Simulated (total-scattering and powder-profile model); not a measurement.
# Ripples and resolution in the pair distribution function of CsPbCl₃

CsPbCl₃ in the cubic space group Pm3̄m; a = 5.605 Å. G(r) was computed from the structure for X-rays, with the data cut at Q = 8 and 30 Å⁻¹.

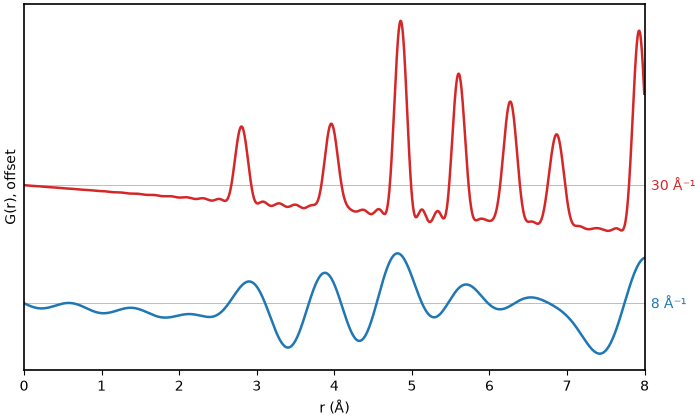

Two distances can be told apart only if they differ by about π/Q_max, which is 0.39 Å at 8 Å⁻¹ and 0.10 Å at 30 Å⁻¹. Thermal motion sets another limit: the pairs at the first distance alone give a peak about 0.17 Å wide, however far the data go. The cut also leaves ripples around every peak, with a period of about 2π/Q_max, 0.79 Å in the lowest curve. They are no distances, though they look like small peaks.
